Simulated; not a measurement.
Geometry relaxation, with input and output: WS₂ (part 1 of 2)

WS₂ (3 atoms in the cell), computed with DFT PBE+D3(BJ), scalar-relativistic, plane waves, PAW, no spin polarisation.

The structure derives from a Materials Project entry.

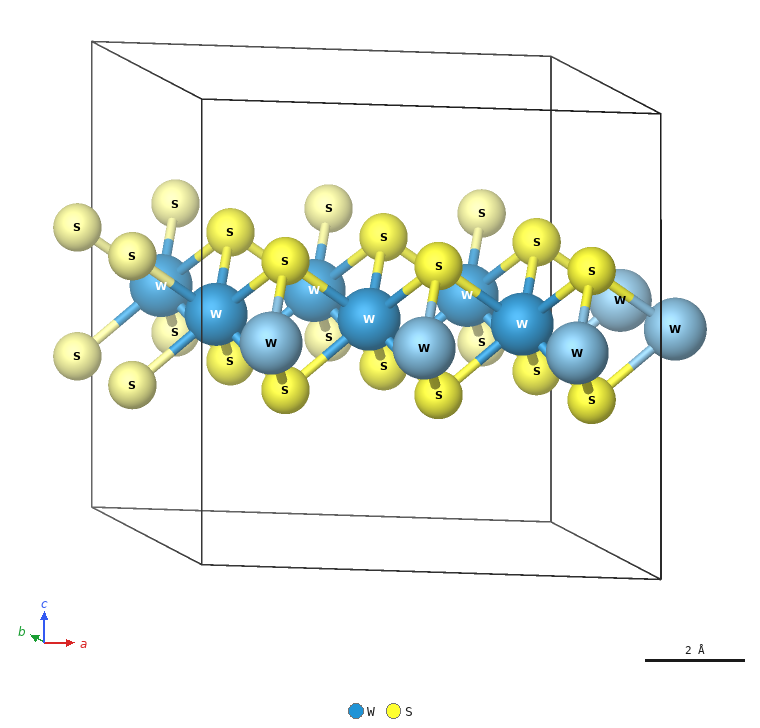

Fig. 1: The structure as given in the input (ball-and-stick view of the 3 × 2 repeat of the cell, with the vacuum cut short, seen slightly off an axis; neighbours outside the cell are drawn fainter).

**Input**
```yaml
crystal:
  lattice:
    - [3.1597167055, 0.0, 0.0]
    - [-1.5798583527, 2.7363949357, 0.0]
    - [0.0, 0.0, 14.3985450196]
  atoms:
    - { symbol: W, position: [0.3333333333, 0.6666666667, 0.0] }
    - { symbol: S, position: [0.6666666667, 0.3333333333, 0.9069626068] }
    - { symbol: S, position: [0.6666666667, 0.3333333333, 0.0930373932] }
basis:
  ecutwfc: 420
kpoints:
  mp_grid: { grid: [12, 12, 2] }
hamiltonian:
  xc: pbe
  dispersion: d3bj
scf:
  occupations: { method: gaussian, width: 0.05 }
output:
  forces: true
  stress: true
  eigenvalues: true
  write_density: true
  write_potential: true
  elf: true
  volumetric_format: npy
relax:
  adjacent_minimum: "off"
  f_tol: 0.01
  max_steps: 30
```

Run on 1 thread of Intel Xeon (Granite Rapids), 32 GiB of memory available, shared host.

Launched with:
```bash
dft run input.yaml --threads 1 --pin off --max-ram 2048MiB --backend cpu --events-out ev --progress --plain --runs-dir out
```

**What the program printed**
```
Warning: output.stress: scf.convergence.dr2_threshold = 1e-7 eV (the SCF's general default) is looser than the 3e-10 eV advised for a printed stress (1e-10 eV for each atom of the cell: 3). What an SCF threshold leaves in a stress goes as its square root, and in the free energy as the threshold itself, and one threshold admits the most on a small cell: of the crystals measured, under no hybrid functional and no lock of the moments, on runs that ended without the residual-converged pass, on stresses that held no estimate of that error, the worst erred by over 100 MPa in a component at 1e-7 eV an atom and by under 5 at 1e-10. Every solve of this run answers to scf.convergence.dr2_threshold, and the tensor of one is reported: a single SCF on the reported geometry and on this run's grids (its basis.xc_grid and basis.ecutrho_ratio typed), with scf.convergence.dr2_threshold at 3e-10 eV or tighter, prints it and tightens no other solve. Else set scf.convergence.dr2_threshold to 3e-10 eV or tighter. The threshold is an SCF's pass mark: one that does not reach it within its budget of iterations ends unconverged, or closes short of it on a stop that the run arms, and scf.convergence.dr2_threshold's page says what that costs each kind of run
Engine: dft, x86_64-unknown-linux-gnu
Pseudopotentials: kind: paw
Pseudopotential: W, paw, valence charge 14, recommended cutoff 420 eV (normal), W.paw
Pseudopotential: S, paw, valence charge 6, recommended cutoff 420 eV (normal), S.paw
Functional definition: PBE
  parameter kappa = 0.804
  parameter beta = 0.06672455060314922
  exchange = pbe_x(kappa = kappa, mu = beta*pi^2/3)
  correlation = pbe_c(beta = beta)
Crystal: 3 atoms, lattice volume = 124.493 Å³
Basis set: ecut = 420 eV, 2401 PW (Γ), exchange–correlation on 48×48×200 points (8 copies of the dense FFT grid, shifted against one another)
Bands: 17, of which v1, the nominal top of the filled ones, is band 13 counted from 1 (12 counted from 0)
Symmetry: 12 space group operations
Space group: P-6m2 (ITA 187), of the structure as read, at distance tolerance 5.0e-5 Å
k-points: 38 of 288 (time reversal used)
Non-local potential: W, projectors of the file, l = 0: 3, l = 1: 2, l = 2: 2, l = 3: 1
Non-local potential: S, projectors of the file, l = 0: 2, l = 1: 2, l = 2: 2
PAW form: soft (Blöchl's): semilocal exchange-correlation on the pseudo side does not see the compensation charge
PAW one-centre angular grid: W, 590 points (default); XC on 64 Gauss nodes
PAW one-centre angular grid: S, 110 points (default); XC on 64 Gauss nodes
Initial density: superposition of atomic densities (neutral atoms: chi_scale 0, normalization atom), corrected by the library's trained network
Initial wavefunctions: pseudopotential atomic-orbital guess
Functional: x = pbe(κ = 0.804, μ = 0.2195149727645171), c = pbe(β = 0.06672455060314922)
SCF iter   1: F=—  HF=-12191.001314 eV  |F-HF|=—  |Δ(HF+E_count)|=         —  Δρ=4.37e-3  dr2=4.46e-2  ethr=1.77e-3  ⟨swp⟩=9.7  Hψ=4945  notcnv=0
preconditioner: auto → LDOS  [insulator: Δε(μ)=0.162 eV  Ē_g=9.696 eV  σ=0.050 eV  W_gap=0.87  n_scr=8 (ndim 8)  ℏωp=14.1 eV  f_vac=0.578  D(μ)=0.65/eV (n_scr^D=4)  ε∞_Penn≈3.1  β→1.0]
SCF iter   2: F=—  HF=-12191.002529 eV  |F-HF|=—  |Δ(HF+E_count)|=   1.21e-3  Δρ=2.76e-3  dr2=2.00e-2  ethr=1.72e-4  ⟨swp⟩=3.7  Hψ=1603  notcnv=0
SCF iter   3: F=—  HF=-12190.999781 eV  |F-HF|=—  |Δ(HF+E_count)|=   2.75e-3  Δρ=1.07e-3  dr2=3.72e-3  ethr=7.70e-5  ⟨swp⟩=2.1  Hψ=1074  notcnv=0
SCF iter   4: F=—  HF=-12190.999123 eV  |F-HF|=—  |Δ(HF+E_count)|=   6.58e-4  Δρ=2.18e-4  dr2=1.35e-4  ethr=1.43e-5  ⟨swp⟩=2.3  Hψ=925  notcnv=0
SCF iter   5: F=—  HF=-12190.999065 eV  |F-HF|=—  |Δ(HF+E_count)|=   5.80e-5  Δρ=4.64e-5  dr2=8.03e-6  ethr=5.18e-7  ⟨swp⟩=2.2  Hψ=1013  notcnv=0
SCF iter   6: F=-12190.999065 eV  HF=-12190.999064 eV  |F-HF|=1.18e-7  |Δ(HF+E_count)|=   1.31e-7  Δρ=1.23e-5  dr2=1.13e-7  ethr=9.62e-9  ⟨swp⟩=17.4  Hψ=7219  notcnv=0
SCF 1 converged in 6 iterations: F = -12190.999065 eV  dr2 = 1.13e-7
  greatest PAW one-centre occupation: 0.999 electrons in one spin orbital (limit 2), on the W atom at site 0 (counted from 0), in its partial waves of l = 0
relax step   1: F+E_penalty+E_count = -12190.99906454 eV  Δ(F+E_penalty+E_count) = +0.000e0 eV  max|allowed force component| = 6.298e0 eV/Å  Δτ_max = 0.0000 Å  (6 SCF iters, dr2 threshold 2.50e-6 eV, accepted)
Initial density: handed on by an earlier stage of this run
Initial wavefunctions: those handed on with the density
iter 1 solved again at ethr=8.03e-4 eV; its pass at ethr=3.10e-3 eV (dr2=2.09e-1 eV) is discarded
SCF iter   1: F=—  HF=-12192.376261 eV  |F-HF|=—  |Δ(HF+E_count)|=         —  Δρ=1.16e-2  dr2=2.00e-1  ethr=8.03e-4  ⟨swp⟩=1.0  Hψ=4316  notcnv=0
preconditioner: auto → none  [insulator: Δε(μ)=1.807 eV  Ē_g=9.030 eV  σ=0.050 eV  W_gap=1.00  n_scr=8 (ndim 8)  ℏωp=14.1 eV  f_vac=0.548  D(μ)=0.00/eV (n_scr^D=0)  ε∞_Penn≈3.4]
SCF iter   2: F=—  HF=-12192.383701 eV  |F-HF|=—  |Δ(HF+E_count)|=   7.44e-3  Δρ=8.72e-3  dr2=3.20e-1  ethr=7.68e-4  ⟨swp⟩=4.0  Hψ=1640  notcnv=0
SCF iter   3: F=—  HF=-12192.335653 eV  |F-HF|=—  |Δ(HF+E_count)|=   4.80e-2  Δρ=4.80e-3  dr2=3.79e-2  ethr=7.68e-4  ⟨swp⟩=3.1  Hψ=1341  notcnv=0
SCF iter   4: F=—  HF=-12192.329352 eV  |F-HF|=—  |Δ(HF+E_count)|=   6.30e-3  Δρ=1.59e-3  dr2=2.65e-3  ethr=1.46e-4  ⟨swp⟩=2.2  Hψ=956  notcnv=0
SCF iter   5: F=—  HF=-12192.329101 eV  |F-HF|=—  |Δ(HF+E_count)|=   2.51e-4  Δρ=3.02e-4  dr2=4.57e-5  ethr=1.02e-5  ⟨swp⟩=2.1  Hψ=958  notcnv=0
SCF iter   6: F=-12192.329106 eV  HF=-12192.329108 eV  |F-HF|=1.82e-6  |Δ(HF+E_count)|=   7.16e-6  Δρ=3.70e-5  dr2=2.64e-6  ethr=1.76e-7  ⟨swp⟩=17.4  Hψ=7184  notcnv=0
SCF 2 converged in 6 iterations: F = -12192.329106 eV  dr2 = 2.64e-6
  Residual-converged pass: ⟨swp⟩=1.0  Hψ=798  notcnv=0  max |occ|·‖R‖ = 7.1e-9 eV (tolerance 1.0e-8 eV)  dr2=2.64e-6  dr2_onsite=6.02e-8  max |Δocc| = 1.9e-142
  greatest PAW one-centre occupation: 1.000 electrons in one spin orbital (limit 2), on the W atom at site 0 (counted from 0), in its partial waves of l = 0
relax step   2: F+E_penalty+E_count = -12192.32910609 eV  Δ(F+E_penalty+E_count) = -1.330e0 eV  max|allowed force component| = 8.694e-1 eV/Å  Δτ_max = 0.1950 Å  (6 SCF iters, dr2 threshold 1.00e-4 eV, accepted)
SCF iter   1: F=—  HF=-12192.366351 eV  |F-HF|=—  |Δ(HF+E_count)|=         —  Δρ=2.41e-3  dr2=1.07e-2  ethr=3.15e-4  ⟨swp⟩=4.8  Hψ=2152  notcnv=0
preconditioner: auto → none  [insulator: Δε(μ)=1.935 eV  Ē_g=8.798 eV  σ=0.050 eV  W_gap=1.00  n_scr=8 (ndim 8)  ℏωp=14.1 eV  f_vac=0.546  D(μ)=0.00/eV (n_scr^D=0)  ε∞_Penn≈3.6]
SCF iter   2: F=—  HF=-12192.368675 eV  |F-HF|=—  |Δ(HF+E_count)|=   2.32e-3  Δρ=2.41e-3  dr2=2.70e-2  ethr=4.13e-5  ⟨swp⟩=3.0  Hψ=1684  notcnv=0
SCF iter   3: F=—  HF=-12192.364636 eV  |F-HF|=—  |Δ(HF+E_count)|=   4.04e-3  Δρ=8.99e-4  dr2=1.99e-3  ethr=4.13e-5  ⟨swp⟩=2.0  Hψ=1060  notcnv=0
SCF iter   4: F=—  HF=-12192.364348 eV  |F-HF|=—  |Δ(HF+E_count)|=   2.87e-4  Δρ=2.46e-4  dr2=7.74e-5  ethr=7.64e-6  ⟨swp⟩=2.5  Hψ=941  notcnv=0
SCF iter   5: F=-12192.364339 eV  HF=-12192.364340 eV  |F-HF|=1.41e-6  |Δ(HF+E_count)|=   8.56e-6  Δρ=5.30e-5  dr2=2.93e-6  ethr=1.82e-7  ⟨swp⟩=16.9  Hψ=7227  notcnv=0
SCF 3 converged in 5 iterations: F = -12192.364339 eV  dr2 = 2.93e-6
  Residual-converged pass: ⟨swp⟩=1.0  Hψ=798  notcnv=0  max |occ|·‖R‖ = 7.0e-9 eV (tolerance 1.0e-8 eV)  dr2=2.93e-6  dr2_onsite=1.24e-7  max |Δocc| = 5.3e-169
relax step   3: F+E_penalty+E_count = -12192.36433851 eV  Δ(F+E_penalty+E_count) = -3.523e-2 eV  max|allowed force component| = 3.762e-2 eV/Å  Δτ_max = 0.0395 Å  (5 SCF iters, dr2 threshold 4.72e-5 eV, accepted)
iter 1 solved again at ethr=1.14e-8 eV; its pass at ethr=3.10e-3 eV (dr2=2.95e-6 eV) is discarded
SCF iter   1: F=—  HF=-12192.364265 eV  |F-HF|=—  |Δ(HF+E_count)|=         —  Δρ=5.32e-5  dr2=2.95e-6  ethr=1.14e-8  ⟨swp⟩=1.0  Hψ=2204  notcnv=0
preconditioner: auto → none  [insulator: Δε(μ)=1.914 eV  Ē_g=8.781 eV  σ=0.050 eV  W_gap=1.00  n_scr=8 (ndim 8)  ℏωp=14.1 eV  f_vac=0.546  D(μ)=0.00/eV (n_scr^D=0)  ε∞_Penn≈3.6]
SCF iter   2: F=—  HF=-12192.364341 eV  |F-HF|=—  |Δ(HF+E_count)|=   7.60e-5  Δρ=3.82e-5  dr2=5.27e-6  ethr=1.14e-8  ⟨swp⟩=2.0  Hψ=910  notcnv=0
SCF iter   3: F=—  HF=-12192.364340 eV  |F-HF|=—  |Δ(HF+E_count)|=   5.84e-7  Δρ=2.57e-5  dr2=1.42e-6  ethr=1.14e-8  ⟨swp⟩=2.0  Hψ=908  notcnv=0
SCF iter   4: F=—  HF=-12192.364340 eV  |F-HF|=—  |Δ(HF+E_count)|=   1.39e-7  Δρ=9.60e-6  dr2=1.54e-7  ethr=5.45e-9  ⟨swp⟩=1.1  Hψ=666  notcnv=0
SCF iter   5: F=-12192.364340 eV  HF=-12192.364340 eV  |F-HF|=2.01e-9  |Δ(HF+E_count)|=   1.15e-8  Δρ=1.72e-6  dr2=3.88e-9  ethr=3.85e-10  ⟨swp⟩=11.4  Hψ=4833  notcnv=0
SCF 4 converged in 5 iterations: F = -12192.364340 eV  dr2 = 3.88e-9
relax step   4: F+E_penalty+E_count = -12192.36433978 eV  Δ(F+E_penalty+E_count) = -1.268e-6 eV  max|allowed force component| = 3.759e-2 eV/Å  Δτ_max = 0.0000 Å  (5 SCF iters, accepted)
SCF iter   1: F=—  HF=-12192.364335 eV  |F-HF|=—  |Δ(HF+E_count)|=         —  Δρ=1.12e-4  dr2=2.33e-5  ethr=9.21e-7  ⟨swp⟩=2.1  Hψ=1538  notcnv=0
preconditioner: auto → none  [insulator: Δε(μ)=1.920 eV  Ē_g=8.773 eV  σ=0.050 eV  W_gap=1.00  n_scr=8 (ndim 8)  ℏωp=14.1 eV  f_vac=0.546  D(μ)=0.00/eV (n_scr^D=0)  ε∞_Penn≈3.6]
SCF iter   2: F=—  HF=-12192.364420 eV  |F-HF|=—  |Δ(HF+E_count)|=   8.46e-5  Δρ=1.09e-4  dr2=5.69e-5  ethr=8.96e-8  ⟨swp⟩=3.0  Hψ=1559  notcnv=0
SCF iter   3: F=—  HF=-12192.364411 eV  |F-HF|=—  |Δ(HF+E_count)|=   8.47e-6  Δρ=4.22e-5  dr2=4.48e-6  ethr=8.96e-8  ⟨swp⟩=2.0  Hψ=908  notcnv=0
SCF iter   4: F=—  HF=-12192.364411 eV  |F-HF|=—  |Δ(HF+E_count)|=   6.46e-7  Δρ=1.10e-5  dr2=1.57e-7  ethr=1.72e-8  ⟨swp⟩=2.2  Hψ=814  notcnv=0
SCF iter   5: F=-12192.364411 eV  HF=-12192.364411 eV  |F-HF|=1.25e-9  |Δ(HF+E_count)|=   1.60e-8  Δρ=1.77e-6  dr2=2.99e-9  ethr=3.85e-10  ⟨swp⟩=12.6  Hψ=5542  notcnv=0
SCF 5 converged in 5 iterations: F = -12192.364411 eV  dr2 = 2.99e-9
relax step   5: F+E_penalty+E_count = -12192.36441055 eV  Δ(F+E_penalty+E_count) = -7.077e-5 eV  max|allowed force component| = 3.910e-4 eV/Å  Δτ_max = 0.0019 Å  (5 SCF iters, accepted)
```

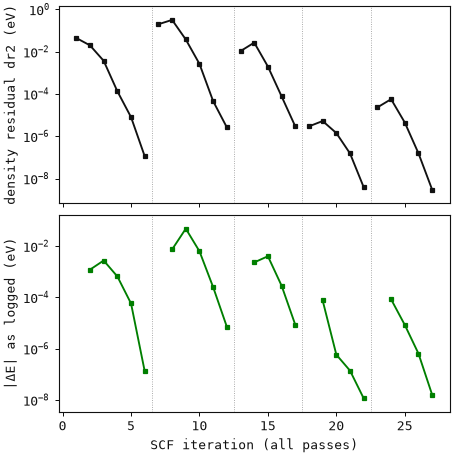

Fig. 2: Convergence of the self-consistent field: density residual dr2 and size of the energy change against the SCF iteration. The dotted lines part the SCF passes of the relaxation: geometry steps, rejected trials and re-solves on a re-selected basis. The 5 passes take 5 to 6 iterations each, 27 in all.

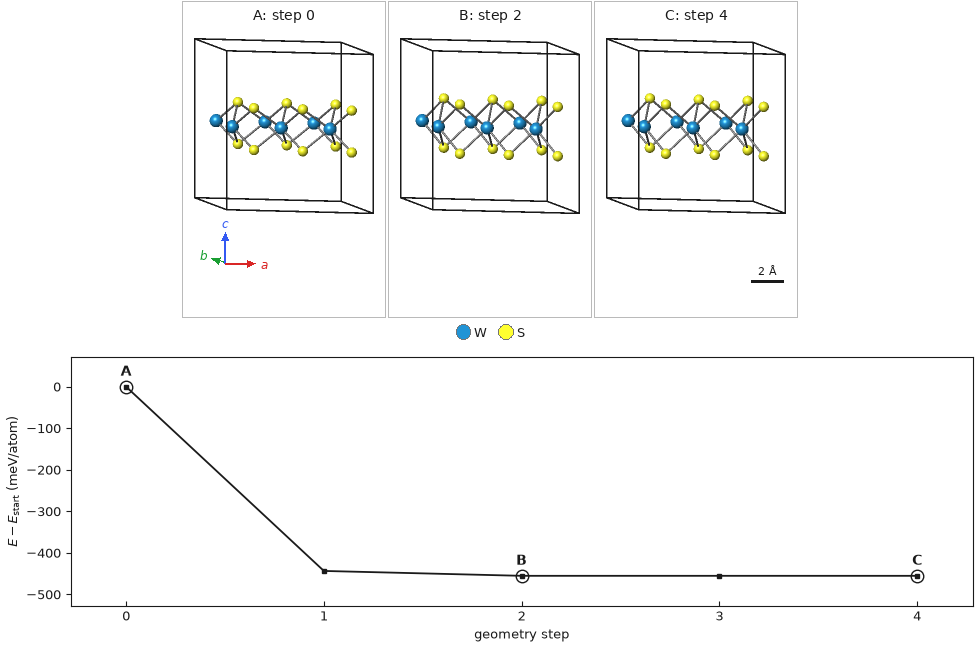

Fig. 3: Frames of the relaxation (ball-and-stick view of the 3 × 2 repeat of the cell, with the vacuum cut short, seen slightly off an axis) above the curves, on which the letters mark them (the first geometry is step 0 here and step 1 in the log).

The PBE+D3(BJ) relaxation behind this (3 atoms in its input) needed 23 s (wall time) on one thread of Intel Xeon 6975P-C (Granite Rapids). The machine was shared, so the time is rough. The program was a development build.
